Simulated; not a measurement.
## Energy of TiO along a shift of atoms along one path

System: TiO (P-62m, 6 atoms in the cell).
Method: DFT PBE+U, scalar-relativistic, plane waves, PAW, PAW set soft_1, Ueff = 4 eV on Ti d, no spin polarisation.

The 9 runs differ only in the geometry, by a shift of atoms along one path in a fixed cell. The shift s is measured from run 5: O6 moves along the Cartesian direction (0.50, −0.87, 0.00), and O4 and O5 with it in fixed proportion. The structure derives from a Materials Project entry.

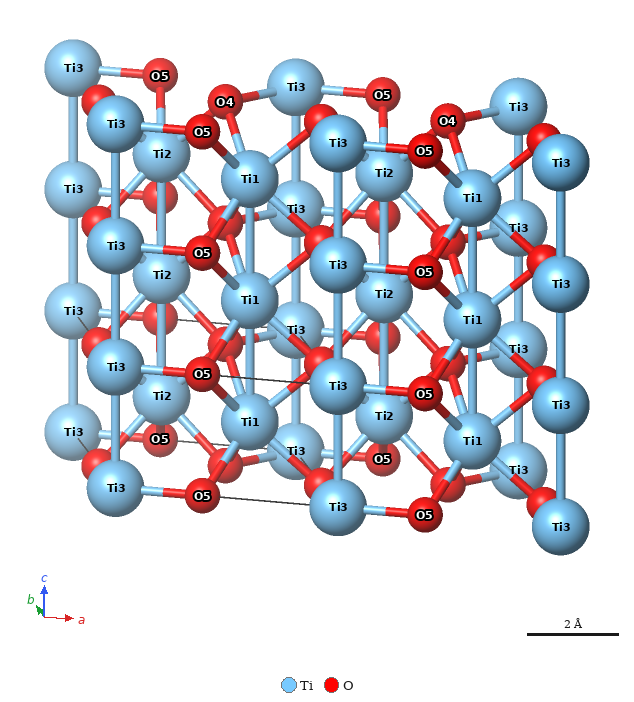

Figure 1. The structure of run 5 (ball-and-stick view of the cell of the calculation, repeated 2 × 1 × 3, seen slightly off an axis; atoms are numbered from 1 in the order of the input).

**Input of run 5**
```yaml
crystal:
  lattice:
    - [5.2073390263, 0.0, 0.0]
    - [-2.6036695132, 4.5096878829, 0.0]
    - [0.0, 0.0, 2.7525994093]
  atoms:
    - { symbol: Ti, position: [0.6666666667, 0.3333333333, 0.5] }
    - { symbol: Ti, position: [0.3333333333, 0.6666666667, 0.5] }
    - { symbol: Ti, position: [0.0, 0.0, 0.0] }
    - { symbol: O, position: [0.6094176845, 0.6094176845, 0.0] }
    - { symbol: O, position: [0.3905823155, 0.0, 0.0] }
    - { symbol: O, position: [0.0, 0.3905823155, 0.0] }
basis:
  ecutwfc: 520.0
kpoints:
  mp_grid: { grid: [9, 9, 14] }
hamiltonian:
  xc: pbe
  pseudopotentials: { kind: paw, paw: { folder: soft_1 } }
  hubbard: { sites: [{ species: Ti, l: d, u_eff: 4.0 }] }
scf:
  occupations: { method: gaussian, width: 0.15 }
output:
  forces: true
  stress: true
  eigenvalues: true
```

Command:
```bash
dft run input.yaml --threads 4 --pin off --max-ram 8192MiB --backend cpu --events-out ev --progress --plain --runs-dir out
```

Run 4 differs from it as follows:
```diff
-    - { symbol: O, position: [0.6094176845, 0.6094176845, 0.0] }
-    - { symbol: O, position: [0.3905823155, 0.0, 0.0] }
-    - { symbol: O, position: [0.0, 0.3905823155, 0.0] }
+    - { symbol: O, position: [0.5977284651, 0.5977284651, 0.0] }
+    - { symbol: O, position: [0.4022715349, 0.0, 0.0] }
+    - { symbol: O, position: [0.0, 0.4022715349, 0.0] }
```

**Results, with one run withheld**

| run | shift s of O6 (Å) | free energy per atom, from the lowest run given (meV) | pressure (GPa) | force along the path (eV/Å) |
| --- | --- | --- | --- | --- |
| 1 | −0.2437 | 124.04 | 2.67 | 4.290 |
| 2 | −0.1828 | 81.49 | 1.49 | 4.032 |
| 3 | −0.1218 | 43.59 | 0.65 | 3.354 |
| 4 | −0.0609 | ? | ? | ? |
| 5 | 0.0000 | 0.00 | 0.70 | 0.617 |
| 6 | 0.0610 | 4.20 | 2.00 | −1.541 |
| 7 | 0.1218 | 33.44 | 4.43 | −4.343 |
| 8 | 0.1827 | 95.04 | 8.26 | −7.953 |
| 9 | 0.2437 | 198.53 | 13.79 | −12.614 |

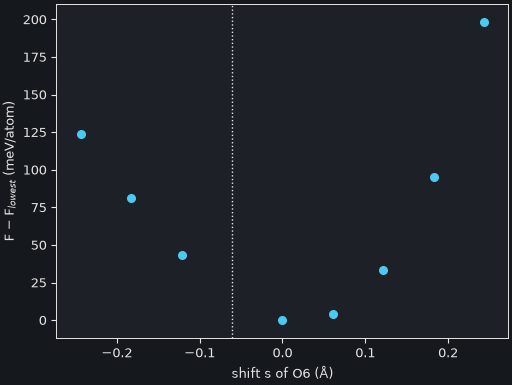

Figure 2. Free energy per atom of the runs given; the dotted line marks run 4.

Fit the runs given and predict run 4.

A cubic polynomial in the coordinate, fitted to the 8 runs given, misses them by at most 1.68 meV per atom. With x = s − 0.0076, it reads F = −1.9292 − 64.265 x + 2821.7 x² + 4356.2 x³ (meV per atom). At run 4 it gives 14.31 meV per atom, and the run itself gives 14.85. The slope of the fit gives a force −dF/ds of 2.337 eV/Å along the path (summed over the atoms that move), and the printed forces give 2.226 eV/Å. The fit has its minimum at s = 0.0187 Å. So low a polynomial doesn't follow these energies more closely.

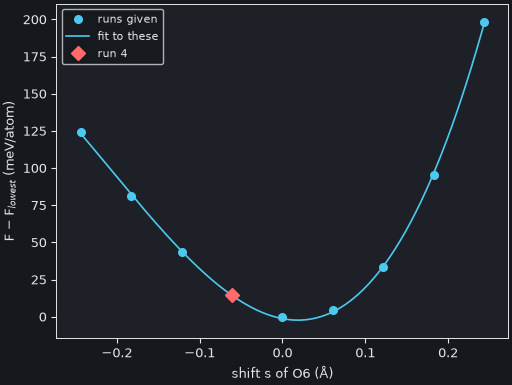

Figure 3. The fit and the withheld run.

**Output, shortened to warnings, some set-up lines, iterations and results (run 4)**
```
Basis set: ecut = 520 eV, 1727 PW (Γ), exchange–correlation on 80×80×48 points (8 copies of the dense FFT grid, shifted against one another)
Symmetry: 12 space group operations
k-points: 96 of 1134 (time reversal used)
Initial density: superposition of atomic densities (chi_scale 0.1, normalization cell, long waves of neutral atoms under a Hubbard term (reshape's long-wave potential 0.03 eV rms, cloud 2.26 Å wide))
[...]
SCF iter   1: F=—  HF=-9197.818452 eV  |F-HF|=—  |Δ(HF+E_count)|=         —  Δρ=1.09e-1  dr2=1.60e1  ethr=3.10e-3  ⟨swp⟩=4.8  Hψ=10467  notcnv=0
SCF iter   2: F=—  HF=-9197.533482 eV  |F-HF|=—  |Δ(HF+E_count)|=   2.85e-1  Δρ=7.49e-2  dr2=4.17e0  ethr=3.10e-3  ⟨swp⟩=4.0  Hψ=7362  notcnv=0  defer=39
SCF iter   3: F=—  HF=-9197.324861 eV  |F-HF|=—  |Δ(HF+E_count)|=   2.09e-1  Δρ=2.69e-2  dr2=3.93e-1  ethr=3.10e-3  ⟨swp⟩=2.8  Hψ=5868  notcnv=0  defer=58
SCF iter   4: F=—  HF=-9197.538837 eV  |F-HF|=—  |Δ(HF+E_count)|=   2.14e-1  Δρ=2.02e-2  dr2=2.38e-1  ethr=7.28e-4  ⟨swp⟩=3.3  Hψ=7131  notcnv=0  defer=62
SCF iter   5: F=—  HF=-9197.496641 eV  |F-HF|=—  |Δ(HF+E_count)|=   4.22e-2  Δρ=6.02e-3  dr2=2.16e-2  ethr=4.41e-4  ⟨swp⟩=2.7  Hψ=6067  notcnv=0  defer=60
SCF iter   6: F=—  HF=-9197.500306 eV  |F-HF|=—  |Δ(HF+E_count)|=   3.67e-3  Δρ=5.13e-3  dr2=2.59e-2  ethr=4.01e-5  ⟨swp⟩=2.1  Hψ=6124  notcnv=0  defer=60
SCF iter   7: F=—  HF=-9197.497442 eV  |F-HF|=—  |Δ(HF+E_count)|=   2.86e-3  Δρ=1.40e-3  dr2=1.42e-3  ethr=4.01e-5  ⟨swp⟩=2.0  Hψ=3869  notcnv=0  defer=61
SCF iter   8: F=—  HF=-9197.497249 eV  |F-HF|=—  |Δ(HF+E_count)|=   1.92e-4  Δρ=3.34e-4  dr2=9.15e-5  ethr=2.63e-6  ⟨swp⟩=2.0  Hψ=4644  notcnv=0  defer=61
SCF iter   9: F=—  HF=-9197.497273 eV  |F-HF|=—  |Δ(HF+E_count)|=   2.43e-5  Δρ=9.29e-5  dr2=7.95e-6  ethr=1.69e-7  ⟨swp⟩=2.0  Hψ=4216  notcnv=0  defer=61
SCF iter  10: F=—  HF=-9197.497273 eV  |F-HF|=—  |Δ(HF+E_count)|=   3.06e-7  Δρ=2.93e-5  dr2=8.38e-7  ethr=1.47e-8  ⟨swp⟩=2.1  Hψ=4034  notcnv=0  defer=61
SCF iter  11: F=-9197.497273 eV  HF=-9197.497273 eV  |F-HF|=3.82e-8  |Δ(HF+E_count)|=   6.30e-8  Δρ=7.45e-6  dr2=5.36e-8  ethr=1.85e-10  ⟨swp⟩=7.3  Hψ=13603  notcnv=0
SCF 1 converged in 11 iterations: F = -9197.497273 eV  dr2 = 5.36e-8
SCF converged after 11 iterations
Free energy (F): -9197.497273 eV
Harris-Foulkes:  -9197.497273 eV  (|F-HF|=3.82e-8)
Internal energy: -9197.487444 eV  (E = F + TS)
E sigma→0 (E₀):  -9197.492359 eV
Entropy (-TS):   -0.009829 eV (-1.638 meV/atom)
Fermi energy:    15.559606 eV
--- Per-component energies (eV) ---
  E_band       = -402.628041
  E_kinetic    = 1349.805020
  E_local      = -3293.972270  (includes V_loc(G=0)·N_el)
  E_nonlocal   = 337.472328
  E_hartree    = 1279.214858
  E_xc         = -565.550944
  E_vxc        = -713.854856  (∫ρ·V_xc dr)
  E_hubbard    = 11.092372  (on-site DFT+U / exact-exchange correction)
  E_vhub       = 6.099228  (the Hubbard potential's part of the band-sum identity)
  E_paw        = -3612.423299  (= ΣΔE_a)
  E_vpaw       = -646.607765  (= ΣTr[D̂ρ^β])
  E_aug_tail   = 0.000545  (compensation charges beyond the density's cutoff)
  E_ewald      = -4703.126052
  E_smearing   = -0.009829  (= −TS)
  E_closure    = 0.000000  (closes the sum)
  Σ components = -9197.497273   (vs F -9197.497273, Δ=0.00e0)
--- Forces (eV/Å), atoms counted from 1 ---
  atom   1  Ti     0.00000000     0.00000000     0.00000000
  atom   2  Ti     0.00000000    -0.00000000     0.00000000
  atom   3  Ti    -0.00000000    -0.00000000     0.00000000
  atom   4  O      0.37099607     0.64258405     0.00000000
  atom   5  O     -0.74199214    -0.00000000     0.00000000
  atom   6  O      0.37099607    -0.64258405     0.00000000
  max |Σ_I F_I| component: 1.11e-16 eV/Å
--- Stress (GPa, compression-positive) ---
       -7.158756       0.000000       0.000000
        0.000000      -7.158756       0.000000
        0.000000       0.000000      15.290222
  P = ⅓ Tr σ = 0.3242 GPa (3.242 kbar)
Occupation matrices written to [file]
```

Run times: 9 timed runs behind this (PBE+U single point; inputs of 6 atoms) took 12 to 13 s of wall time each (median 12 s), on 4 threads of Arm Neoverse V1. The hosts were shared, and the program was a development build.
